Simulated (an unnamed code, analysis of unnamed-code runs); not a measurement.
# Na2WO4 (Fd-3m): Na_i (6-fold void), q = −1

Wanted: the geometry of Na_i (6-fold void) at charge −1 in Na2WO4 (Fd-3m), and the states that it brings. We take a cell of 56 host atoms with 1 Na put in.

Main program and level: unnamed code; plane-wave PAW DFT, PBEsol; relaxation and single points of a defect supercell at fixed charge in a uniform background.

## Step 1: Starting point

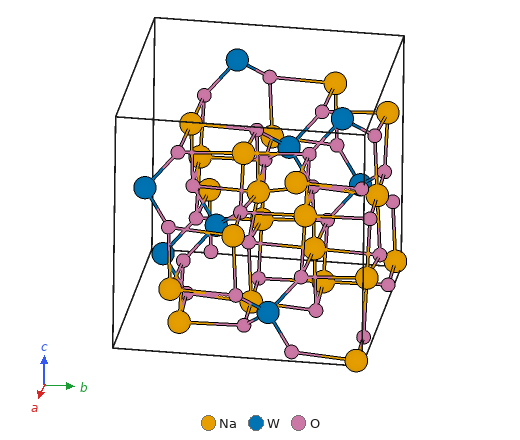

The starting structure, seen slightly off an axis (sodium orange, tungsten blue, oxygen pink). Some periodic images of atoms are drawn too.

The cell holds 57 atoms: 17 Na, 8 W and 32 O. Cell: a = 9.109 Å, b = 9.109 Å, c = 9.109 Å, α = 90.0°, β = 90.0°, γ = 90.0°. It derives from Na2WO4 (space group Fd-3m). Nearest the centre at fractional (0.625, 0.398, 0.352): Na57 at 0.00 Å, O31 at 1.99 Å, O52 at 1.99 Å, W19 at 1.99 Å, W24 at 1.99 Å, O39 at 2.20 Å, O53 at 2.20 Å, O47 at 2.39 Å. The cell carries charge −1.

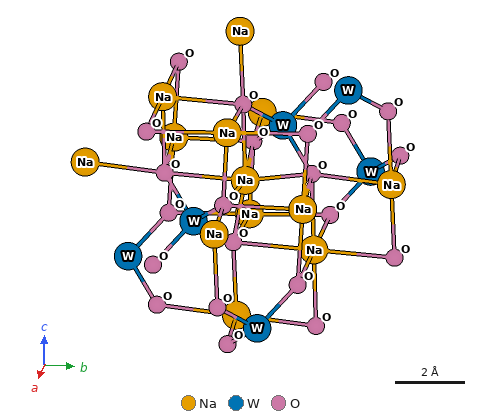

The atoms within 5 Å of the centre.

Known beforehand: the electronic dielectric constant, 2.87, and the static one, 6.09, from a response run on this crystal (DFPT, PBEsol) at that run's own cell.

The cell's shortest repeat is 9.1 Å.

The total moment is held at 2 μB.

## Step 2: Relaxing the atoms, PBEsol

Each atom starts 0.05 Å or so off its site in a random direction: a symmetric start keeps its symmetry, and would miss off-centre moves and Jahn–Teller distortions. Forces are taken at the zone centre alone. The cell holds 1 electron more than the neutral one, with a uniform background that keeps it neutral on the whole. The moment is locked at 2 μB to get this spin state; other moments, where tried, are runs of their own.

qm1_M2.relax_smeared/input.yaml

```yaml
crystal:
  lattice:
    - [9.1091061, 0.0, 0.0]
    - [0.0, 9.1091061, 0.0]
    - [0.0, 0.0, 9.1091061]
  atoms:
    - { symbol: Na, position: [0.125, 0.375, 0.375] }
    - { symbol: Na, position: [0.125, 0.875, 0.875] }
    - { symbol: Na, position: [0.625, 0.375, 0.875] }
    - { symbol: Na, position: [0.625, 0.875, 0.375] }
    - { symbol: Na, position: [0.375, 0.125, 0.375] }
    - { symbol: Na, position: [0.375, 0.625, 0.875] }
    - { symbol: Na, position: [0.875, 0.125, 0.875] }
    - { symbol: Na, position: [0.875, 0.625, 0.375] }
    - { symbol: Na, position: [0.375, 0.375, 0.125] }
    - { symbol: Na, position: [0.375, 0.875, 0.625] }
    - { symbol: Na, position: [0.875, 0.375, 0.625] }
    - { symbol: Na, position: [0.875, 0.875, 0.125] }
    - { symbol: Na, position: [0.125, 0.125, 0.125] }
    - { symbol: Na, position: [0.125, 0.625, 0.625] }
    - { symbol: Na, position: [0.625, 0.125, 0.625] }
    - { symbol: Na, position: [0.625, 0.625, 0.125] }
    - { symbol: W, position: [0.25, 0.25, 0.75] }
    - { symbol: W, position: [0.25, 0.75, 0.25] }
    - { symbol: W, position: [0.75, 0.25, 0.25] }
    - { symbol: W, position: [0.75, 0.75, 0.75] }
    - { symbol: W, position: [0.0, 0.0, 0.5] }
    - { symbol: W, position: [0.0, 0.5, 0.0] }
    - { symbol: W, position: [0.5, 0.0, 0.0] }
    - { symbol: W, position: [0.5, 0.5, 0.5] }
    - { symbol: O, position: [0.36328797, 0.13671203, 0.63671203] }
    - { symbol: O, position: [0.36328797, 0.63671203, 0.13671203] }
    - { symbol: O, position: [0.86328797, 0.13671203, 0.13671203] }
    - { symbol: O, position: [0.86328797, 0.63671203, 0.63671203] }
    - { symbol: O, position: [0.13671203, 0.36328797, 0.63671203] }
    - { symbol: O, position: [0.13671203, 0.86328797, 0.13671203] }
    - { symbol: O, position: [0.63671203, 0.36328797, 0.13671203] }
    - { symbol: O, position: [0.63671203, 0.86328797, 0.63671203] }
    - { symbol: O, position: [0.13671203, 0.13671203, 0.86328797] }
    - { symbol: O, position: [0.13671203, 0.63671203, 0.36328797] }
    - { symbol: O, position: [0.63671203, 0.13671203, 0.36328797] }
    - { symbol: O, position: [0.63671203, 0.63671203, 0.86328797] }
    - { symbol: O, position: [0.36328797, 0.36328797, 0.86328797] }
    - { symbol: O, position: [0.36328797, 0.86328797, 0.36328797] }
    - { symbol: O, position: [0.86328797, 0.36328797, 0.36328797] }
    - { symbol: O, position: [0.86328797, 0.86328797, 0.86328797] }
    - { symbol: O, position: [0.38671203, 0.11328797, 0.11328797] }
    - { symbol: O, position: [0.38671203, 0.61328797, 0.61328797] }
    - { symbol: O, position: [0.88671203, 0.11328797, 0.61328797] }
    - { symbol: O, position: [0.88671203, 0.61328797, 0.11328797] }
    - { symbol: O, position: [0.11328797, 0.38671203, 0.11328797] }
    - { symbol: O, position: [0.11328797, 0.88671203, 0.61328797] }
    - { symbol: O, position: [0.61328797, 0.38671203, 0.61328797] }
    - { symbol: O, position: [0.61328797, 0.88671203, 0.11328797] }
    - { symbol: O, position: [0.11328797, 0.11328797, 0.38671203] }
    - { symbol: O, position: [0.11328797, 0.61328797, 0.88671203] }
    - { symbol: O, position: [0.61328797, 0.11328797, 0.88671203] }
    - { symbol: O, position: [0.61328797, 0.61328797, 0.38671203] }
    - { symbol: O, position: [0.38671203, 0.38671203, 0.38671203] }
    - { symbol: O, position: [0.38671203, 0.88671203, 0.88671203] }
    - { symbol: O, position: [0.88671203, 0.38671203, 0.88671203] }
    - { symbol: O, position: [0.88671203, 0.88671203, 0.38671203] }
  supercell: [1, 1, 1]
  defects:
    - { interstitial: { symbol: Na, position: [0.625, 0.398085, 0.351915] } }
total_charge: -1
basis:
  ecutwfc: 420
  xc_grid: 2
hamiltonian:
  xc: pbesol
kpoints:
  mp_grid: { grid: [1, 1, 1] }
magnetization:
  spin_polarized: true
  initial_magnetization: 2
  spin_locking: { lock_magnetization: hard }
scf:
  occupations: { method: fermi_dirac, width: 0.01 }
  max_iter: 60
output:
  forces: true
  charged_corrections: { epsilon: 2.87, static_epsilon: 6.09 }
relax:
  f_tol: 0.01
  max_steps: 80
  random_displacement: { amplitude: 0.05, seed: 3671 }
checkpoint:
  write: "../qm1_M2.relax_smeared.run"
  compress: false
  write_wavefunctions: true
  write_every: 100000
```

Started as:

```bash
dft run input.yaml --threads 4 --pin off --max-ram 7536MiB --backend cpu --events-out ev --progress --plain --runs-dir out
```

Numbers of over 12 decimals in the logs are rounded to 6 here.

The program printed:

```text
[... repeated set-up lines and file paths are left out, and long positions are rounded to six places ...]
Engine: dft, aarch64-unknown-linux-gnu
Pseudopotentials: kind: paw
Pseudopotential: Na, paw, valence charge 9, recommended cutoff 420 eV (normal), Na.paw
Pseudopotential: W, paw, valence charge 14, recommended cutoff 420 eV (normal), W.paw
Pseudopotential: O, paw, valence charge 6, recommended cutoff 420 eV (normal), O.paw
Functional definition: PBEsol
  exchange = pbesol_x
  correlation = pbesol_c
Crystal: 57 atoms, lattice volume = 755.835 Å³
Basis set: ecut = 420 eV, 14771 PW (Γ), exchange–correlation on 128×128×128 points (8 copies of the dense FFT grid, shifted against one another)
Bands: 287, of which v1, the nominal top of the filled ones, is band 229 counted from 1 (228 counted from 0)
Symmetry: 1 space group operations
k-points: 1
Non-local potential: Na, projectors of the file, l = 0: 3, l = 1: 2, l = 2: 1
Non-local potential: W, projectors of the file, l = 0: 3, l = 1: 2, l = 2: 2, l = 3: 1
Non-local potential: O, projectors of the file, l = 0: 2, l = 1: 2, l = 2: 1
PAW form: soft (Blöchl's): semilocal exchange-correlation on the pseudo side does not see the compensation charge
PAW frozen core: Na, regenerated for the run's functional, and the local potential with it (the file was generated under x = pbe(κ = 0.804, μ = 0.219515), c = pbe(β = 0.066725))
PAW frozen core: W, regenerated for the run's functional, and the local potential with it (the file was generated under x = pbe(κ = 0.804, μ = 0.219515), c = pbe(β = 0.066725))
PAW frozen core: O, regenerated for the run's functional, and the local potential with it (the file was generated under x = pbe(κ = 0.804, μ = 0.219515), c = pbe(β = 0.066725))
PAW one-centre angular grid: Na, 110 points (default); XC on 64 Gauss nodes
PAW one-centre angular grid: W, 590 points (default); XC on 64 Gauss nodes
PAW one-centre angular grid: O, 110 points (default); XC on 64 Gauss nodes
Initial density: superposition of atomic densities (chi_scale 0.1, normalization cell, long waves kept (reshape's long-wave potential 0.44 eV rms))
Starting moments: Σ|m| = 2 μB on 57 of 57 sites
Initial wavefunctions: pseudopotential atomic-orbital guess
Functional: x = pbesol(κ = 0.804, μ = 0.123457), c = pbesol(β = 0.046)
SCF iter   1: F=—  HF=-125077.154515 eV  |F-HF|=—  |Δ(HF+E_count)|=         —  Δρ=4.44e-2 (↑4.42e-2 ↓4.44e-2)  dr2=1.05e2  dr2_m=5.22e-2  M=2.000 μB ∫|m|=2.005 μB  β_m=0.30  ethr=3.10e-3  ⟨swp⟩=6.0  Hψ=2086  notcnv=0
preconditioner: auto → Kerker (q_TF=auto, 2.510 Å⁻¹)  [metal: Δε(μ)=0.007 eV  Ē_g=7.961 eV  σ=0.010 eV  W_gap=0.18  n_scr=202 (ndim 8)  ℏωp=18.8 eV  f_vac=0.000  D(μ)=48.50/eV (n_scr^D=484)]
spin=Collinear: Kerker preconditioning applied to the charge; magnetization (m = ρ↑ − ρ↓) channel mixes plain (no charge-response kernel on spin).
SCF iter   2: F=—  HF=-125092.481522 eV  |F-HF|=—  |Δ(HF+E_count)|=    1.53e1  Δρ=3.19e-2 (↑3.16e-2 ↓3.19e-2)  dr2=6.83e1  dr2_m=4.76e-2  M=2.000 μB ∫|m|=2.010 μB  β_m=0.65  ethr=3.10e-3  ⟨swp⟩=2.5  Hψ=1031  notcnv=0  defer=102
SCF iter   3: F=—  HF=-125114.308581 eV  |F-HF|=—  |Δ(HF+E_count)|=    2.18e1  Δρ=1.27e-2 (↑1.27e-2 ↓1.13e-2)  dr2=1.46e1  dr2_m=7.70e-2  M=2.000 μB ∫|m|=2.098 μB  β_m=0.74  ethr=3.10e-3  ⟨swp⟩=3.5  Hψ=1046  notcnv=0  defer=102
SCF iter   4: F=—  HF=-125109.520114 eV  |F-HF|=—  |Δ(HF+E_count)|=    4.79e0  Δρ=6.89e-3 (↑6.89e-3 ↓6.42e-3)  dr2=4.06e0  dr2_m=6.81e-3  M=2.000 μB ∫|m|=2.081 μB  β_m=0.87  ethr=3.10e-3  ⟨swp⟩=4.0  Hψ=764  notcnv=0  defer=102
SCF iter   5: F=—  HF=-125111.123505 eV  |F-HF|=—  |Δ(HF+E_count)|=    1.60e0  Δρ=3.37e-3 (↑3.37e-3 ↓3.11e-3)  dr2=1.33e0  dr2_m=2.77e-3  M=2.000 μB ∫|m|=2.057 μB  β_m=0.93  ethr=8.86e-4  ⟨swp⟩=4.0  Hψ=789  notcnv=0  defer=102
SCF iter   6: F=—  HF=-125110.764046 eV  |F-HF|=—  |Δ(HF+E_count)|=   3.59e-1  Δρ=4.34e-3 (↑4.34e-3 ↓2.47e-3)  dr2=4.12e-1  dr2_m=2.13e-2  M=2.000 μB ∫|m|=2.099 μB  β_m=0.97  ethr=2.90e-4  ⟨swp⟩=8.0  Hψ=1219  notcnv=0  defer=102
SCF iter   7: F=—  HF=-125110.939102 eV  |F-HF|=—  |Δ(HF+E_count)|=         —  Δρ=3.37e-3 (↑3.37e-3 ↓1.05e-3)  dr2=1.53e-1  dr2_m=2.20e-2  M=2.000 μB ∫|m|=2.059 μB  β_m=0.97  ethr=9.00e-5  ⟨swp⟩=8.0  Hψ=959  notcnv=0  defer=103
SCF iter   8: F=—  HF=-125110.954453 eV  |F-HF|=—  |Δ(HF+E_count)|=   1.54e-2  Δρ=1.01e-3 (↑1.01e-3 ↓6.03e-4)  dr2=4.61e-2  dr2_m=8.86e-4  M=2.000 μB ∫|m|=2.069 μB  β_m=0.98  ethr=3.34e-5  ⟨swp⟩=5.0  Hψ=1109  notcnv=0  defer=102
SCF iter   9: F=—  HF=-125110.953408 eV  |F-HF|=—  |Δ(HF+E_count)|=   1.05e-3  Δρ=6.82e-4 (↑6.82e-4 ↓3.36e-4)  dr2=1.85e-2  dr2_m=6.09e-4  M=2.000 μB ∫|m|=2.081 μB  β_m=0.99  ethr=1.01e-5  ⟨swp⟩=5.5  Hψ=948  notcnv=0  defer=103
SCF iter  10: F=—  HF=-125110.954579 eV  |F-HF|=—  |Δ(HF+E_count)|=   1.17e-3  Δρ=3.22e-4 (↑3.22e-4 ↓2.20e-4)  dr2=6.91e-3  dr2_m=1.16e-4  M=2.000 μB ∫|m|=2.081 μB  β_m=1.00  ethr=4.03e-6  ⟨swp⟩=4.5  Hψ=867  notcnv=0  defer=103
SCF iter  11: F=—  HF=-125110.954238 eV  |F-HF|=—  |Δ(HF+E_count)|=   3.41e-4  Δρ=1.90e-4 (↑1.90e-4 ↓1.36e-4)  dr2=1.44e-3  dr2_m=4.76e-5  M=2.000 μB ∫|m|=2.078 μB  β_m=0.95  ethr=1.51e-6  ⟨swp⟩=5.0  Hψ=969  notcnv=0  defer=102
SCF iter  12: F=—  HF=-125110.954250 eV  |F-HF|=—  |Δ(HF+E_count)|=   1.21e-5  Δρ=2.09e-4 (↑2.09e-4 ↓6.74e-5)  dr2=8.82e-4  dr2_m=7.72e-5  M=2.000 μB ∫|m|=2.079 μB  β_m=0.98  ethr=3.14e-7  ⟨swp⟩=2.0  Hψ=1039  notcnv=0  defer=102
SCF iter  13: F=—  HF=-125110.954316 eV  |F-HF|=—  |Δ(HF+E_count)|=   6.60e-5  Δρ=1.05e-4 (↑1.05e-4 ↓4.12e-5)  dr2=4.62e-4  dr2_m=1.53e-5  M=2.000 μB ∫|m|=2.079 μB  β_m=0.99  ethr=1.93e-7  ⟨swp⟩=2.0  Hψ=993  notcnv=0  defer=102
SCF iter  14: F=—  HF=-125110.954216 eV  |F-HF|=—  |Δ(HF+E_count)|=   9.98e-5  Δρ=1.63e-4 (↑1.63e-4 ↓3.31e-5)  dr2=3.64e-4  dr2_m=5.39e-5  M=2.000 μB ∫|m|=2.079 μB  β_m=0.99  ethr=1.01e-7  ⟨swp⟩=2.0  Hψ=1014  notcnv=0  defer=102
SCF iter  15: F=—  HF=-125110.954254 eV  |F-HF|=—  |Δ(HF+E_count)|=   3.79e-5  Δρ=1.08e-4 (↑1.08e-4 ↓2.32e-5)  dr2=2.14e-4  dr2_m=2.05e-5  M=2.000 μB ∫|m|=2.079 μB  β_m=1.00  ethr=7.94e-8  ⟨swp⟩=2.0  Hψ=945  notcnv=0  defer=102
SCF iter  16: F=—  HF=-125110.954254 eV  |F-HF|=—  |Δ(HF+E_count)|=   3.26e-7  Δρ=3.16e-5 (↑3.16e-5 ↓1.72e-5)  dr2=3.34e-5  dr2_m=9.22e-7  M=2.000 μB ∫|m|=2.079 μB  β_m=1.00  ethr=4.68e-8  ⟨swp⟩=2.5  Hψ=774  notcnv=0  defer=102
SCF iter  17: F=—  HF=-125110.954251 eV  |F-HF|=—  |Δ(HF+E_count)|=   3.75e-6  Δρ=1.42e-5 (↑1.42e-5 ↓1.01e-5)  dr2=6.02e-6  dr2_m=1.72e-7  M=2.000 μB ∫|m|=2.079 μB  β_m=0.97  ethr=7.29e-9  ⟨swp⟩=2.0  Hψ=1017  notcnv=0  defer=102
[...]
relax step  21: F+E_penalty+E_count = -125117.07946926 eV  Δ(F+E_penalty+E_count) = -2.347e-2 eV  max|allowed force component| = 4.105e-1 eV/Å  Δτ_max = 0.2000 Å  (8 SCF iters, dr2 threshold 2.69e-5 eV, accepted)
relax step  22: F+E_penalty+E_count = -125117.13952489 eV  Δ(F+E_penalty+E_count) = -6.006e-2 eV  max|allowed force component| = 1.672e-1 eV/Å  Δτ_max = 0.0528 Å  (6 SCF iters, dr2 threshold 7.46e-5 eV, accepted)
relax step  23: F+E_penalty+E_count = -125117.16622794 eV  Δ(F+E_penalty+E_count) = -2.670e-2 eV  max|allowed force component| = 2.576e-1 eV/Å  Δτ_max = 0.1112 Å  (9 SCF iters, dr2 threshold 4.63e-6 eV, accepted)
relax step  24: F+E_penalty+E_count = -125117.18827588 eV  Δ(F+E_penalty+E_count) = -2.205e-2 eV  max|allowed force component| = 1.491e-1 eV/Å  Δτ_max = 0.1052 Å  (8 SCF iters, dr2 threshold 1.10e-5 eV, accepted)
relax step  25: F+E_penalty+E_count = -125117.19903059 eV  Δ(F+E_penalty+E_count) = -1.075e-2 eV  max|allowed force component| = 5.094e-2 eV/Å  Δτ_max = 0.0492 Å  (8 SCF iters, dr2 threshold 7.46e-6 eV, accepted)
relax step  26: F+E_penalty+E_count = -125117.19984449 eV  Δ(F+E_penalty+E_count) = -8.139e-4 eV  max|allowed force component| = 1.546e-2 eV/Å  Δτ_max = 0.0135 Å  (8 SCF iters, dr2 threshold 3.03e-7 eV, accepted)
SCF iter   1: F=—  HF=-125117.198321 eV  |F-HF|=—  |Δ(HF+E_count)|=         —  Δρ=1.89e-4 (↑1.74e-4 ↓1.89e-4)  dr2=5.36e-4  dr2_m=4.05e-6  M=2.000 μB ∫|m|=2.107 μB  β_m=0.65  ethr=1.62e-6  ⟨swp⟩=5.0  Hψ=1287  notcnv=0  defer=93
SCF iter   2: F=—  HF=-125117.199994 eV  |F-HF|=—  |Δ(HF+E_count)|=   1.67e-3  Δρ=7.80e-5 (↑7.26e-5 ↓7.80e-5)  dr2=9.88e-5  dr2_m=8.32e-7  M=2.000 μB ∫|m|=2.107 μB  β_m=0.65  ethr=1.17e-7  ⟨swp⟩=2.0  Hψ=851  notcnv=0  defer=93
SCF iter   3: F=—  HF=-125117.199967 eV  |F-HF|=—  |Δ(HF+E_count)|=   2.67e-5  Δρ=1.12e-5 (↑1.11e-5 ↓1.12e-5)  dr2=3.03e-6  dr2_m=2.81e-8  M=2.000 μB ∫|m|=2.107 μB  β_m=0.66  ethr=2.16e-8  ⟨swp⟩=2.0  Hψ=974  notcnv=0  defer=93
SCF iter   4: F=—  HF=-125117.199967 eV  |F-HF|=—  |Δ(HF+E_count)|=   1.84e-7  Δρ=4.66e-6 (↑4.42e-6 ↓4.66e-6)  dr2=5.61e-7  dr2_m=5.04e-9  M=2.000 μB ∫|m|=2.107 μB  β_m=0.81  ethr=6.61e-10  ⟨swp⟩=2.0  Hψ=934  notcnv=0  defer=93
SCF iter   5: F=—  HF=-125117.199968 eV  |F-HF|=—  |Δ(HF+E_count)|=   2.65e-7  Δρ=1.18e-6 (↑1.18e-6 ↓9.55e-7)  dr2=3.14e-8  dr2_m=8.92e-10  M=2.000 μB ∫|m|=2.107 μB  β_m=0.90  ethr=1.23e-10  ⟨swp⟩=2.0  Hψ=928  notcnv=0  defer=93
SCF iter   6: F=-125117.199968 eV  HF=-125117.199968 eV  |F-HF|=1.35e-8  |Δ(HF+E_count)|=   2.43e-8  Δρ=7.08e-7 (↑7.08e-7 ↓6.48e-7)  dr2=1.75e-8  dr2_m=1.23e-10  M=2.000 μB ∫|m|=2.107 μB  ethr=6.86e-12  ⟨swp⟩=1.0  Hψ=1518  notcnv=0
SCF 27 converged in 6 iterations: F = -125117.199968 eV  dr2 = 1.75e-8
relax step  27: F+E_penalty+E_count = -125117.19996775 eV  Δ(F+E_penalty+E_count) = -1.233e-4 eV  max|allowed force component| = 2.191e-3 eV/Å  Δτ_max = 0.0057 Å  (6 SCF iters, accepted)
NSCF: frozen V_eff on 1 k-points
the band table was solved once a step of the walk had ended and its energy, with any forces and stress, was formed, with the checks that follow a solve (2116 applications of the Hamiltonian). They found nothing against the state; [...]
SCF converged after 6 iterations
Stability checked in part: among states of this total moment the steps that led to this state did not find it unstable. No probe was made; neither looks for a lower state of another moment (fixed_total_moment; see scf.lower_state_search)
Magnetization: 2.0000 μB (230.0000 up, 228.0000 down)
Absolute magnetization: 2.1154 μB (∫|ρ↑−ρ↓|, with the PAW one-centre terms)
Spin contamination: 0.0027 ħ² per cell (⟨S²⟩ above its minimum at these occupations)
Per-site moments (μB) at R_I (Å): [(0.00386498, 0.926809), (0.00222323, 0.968781), (0.00387402, 0.926895), [... 54 left out ...]
Free energy (F): -125117.199968 eV
Harris-Foulkes:  -125117.199968 eV  (|F-HF|=1.35e-8)
Internal energy: -125117.199968 eV  (E = F + TS)
E sigma→0 (E₀):  -125117.199968 eV
Fermi energy:    9.180174 (↑ 9.368287, ↓ 7.260204) eV
--- Per-component energies (eV) ---
  E_band       = -5872.261275
  E_kinetic    = 11242.329345
  E_local      = -41303.143062  (includes V_loc(G=0)·N_el)
  E_nonlocal   = 3542.053321
  E_hartree    = 14597.319384
  E_xc         = -5103.379544
  E_vxc        = -5739.178575  (∫ρ·V_xc dr)
  E_paw        = -76665.571304  (= ΣΔE_a)
  E_vpaw       = -2809.039095  (= ΣTr[D̂ρ^β])
  E_aug_tail   = 0.078117  (compensation charges beyond the density's cutoff)
  E_ewald      = -31430.719570
  E_core_change = 3.833345  (= ΣΔE_core)
  E_smearing   = -0.000000  (= −TS)
  E_closure    = -0.000000  (closes the sum)
  E_deformation_potential = -14.543803  (in the stress; not in F)
  Σ components = -125117.199968   (vs F -125117.199968, Δ=0.00e0)
--- Forces (eV/Å), atoms counted from 1 ---
  atom   1  Na    -0.00018713     0.00036760    -0.00014861
  atom   2  Na     0.00049729    -0.00004711     0.00009596
  [... 13 atoms left out ...]
  atom  16  Na    -0.00006495    -0.00033318    -0.00012209
  [... 2 atoms left out ...]
  atom  19  W     -0.00157372    -0.00038674     0.00114988
  [... 4 atoms left out ...]
  atom  24  W      0.00047589    -0.00076933    -0.00081914
  [... 6 atoms left out ...]
  atom  31  O     -0.00014633    -0.00028073    -0.00128935
  [... 3 atoms left out ...]
  atom  35  O      0.00089744     0.00002792    -0.00049429
  [... 3 atoms left out ...]
  atom  39  O      0.00006566     0.00040224     0.00009135
  [... 7 atoms left out ...]
  atom  47  O     -0.00045449     0.00057564    -0.00018929
  [... 4 atoms left out ...]
  atom  52  O     -0.00017988     0.00011778    -0.00009191
  atom  53  O     -0.00019403     0.00073272    -0.00026055
  [... 3 atoms left out ...]
  atom  57  Na    -0.00129683     0.00001275    -0.00041273
  max |Σ_I F_I| component: 5.51e-5 eV/Å
--- Charged-cell corrections in eV (Makov–Payne, q = -1.000 e, ε = 6.090) ---
  F (periodic)     = -125117.199968  (uncorrected; the corrections below are reported, never added to it)
  E_corr1          = +0.368242  (monopole, q²α_M/2εL)
  F Makov-Payne    = -125116.831725  (F + E_corr1; no measured alignment; for a localised charge, not one spread in a band: unchecked)
  no potential alignment in this run, which stands beside a crystal: run the host's input off dft write-host-input, and read the two finished runs by dft place-levels (neither reads a slab, a wire or a sheet, whose cell leaves a vacuum)
--- Band table (eV) ---
  k-point 0 ↑: bands = ["-68.3889", "-68.3887", "-68.3886", "-68.3885", [... 279 left out ...] "14.5637", "14.6113", "14.6875", "14.7094"]
  k-point 0 ↓: bands = ["-68.3725", "-68.3724", "-68.3723", "-68.3722", [... 279 left out ...] "14.6241", "14.7267", "14.7845", "14.7899"]
--- Relaxed structure (27 steps of the walk, 26 accepted, 0 SCFs on fresh bases) ---
  F+E_penalty+E_count = -125117.19996775 eV   max|allowed force component| = 2.191e-3 eV/Å
  atoms:
    - { symbol: Na, position: [0.134338, 0.372533, 0.387821] }
    - { symbol: Na, position: [0.122300, 0.864186, 0.886950] }
    [... 13 atoms left out ...]
    - { symbol: Na, position: [0.624034, 0.633553, 0.126976] }
    [... 2 atoms left out ...]
    - { symbol: W, position: [0.815659, 0.261415, 0.242749] }
    [... 4 atoms left out ...]
    - { symbol: W, position: [0.500883, 0.502231, 0.507617] }
    [... 6 atoms left out ...]
    - { symbol: O, position: [0.721209, 0.389177, 0.115058] }
    [... 3 atoms left out ...]
    - { symbol: O, position: [0.663684, 0.168029, 0.336201] }
    [... 3 atoms left out ...]
    - { symbol: O, position: [0.887730, 0.370729, 0.392306] }
    [... 7 atoms left out ...]
    - { symbol: O, position: [0.615391, 0.390233, 0.618998] }
    [... 4 atoms left out ...]
    - { symbol: O, position: [0.609950, 0.612994, 0.388438] }
    - { symbol: O, position: [0.389875, 0.384981, 0.393524] }
    [... 3 atoms left out ...]
    - { symbol: Na, position: [0.505770, 0.313925, 0.190716] }
```

Run time: 5.5 min. Hardware: 4 threads of Arm Neoverse V1, shared host; peak memory 1.5 GiB.

(Part 1 of 2 ends here.)

[Logs are printed without paths, hosts, clocks, repeated set-up lines and the standing remarks that a program may print on its own settings, such as how far it seeks lower states.]

[Hosts, paths, dates, database ids (printed as entryN), source tags and the programs' standing remarks are cut or masked in the printed files.]

[A defect's name tells the site on which it was built; relaxed atoms can leave that site.]

[For some hosts the program warned that the k-mesh of the response run may be too coarse for force constants and the static dielectric constant; such warnings are not shown here.]
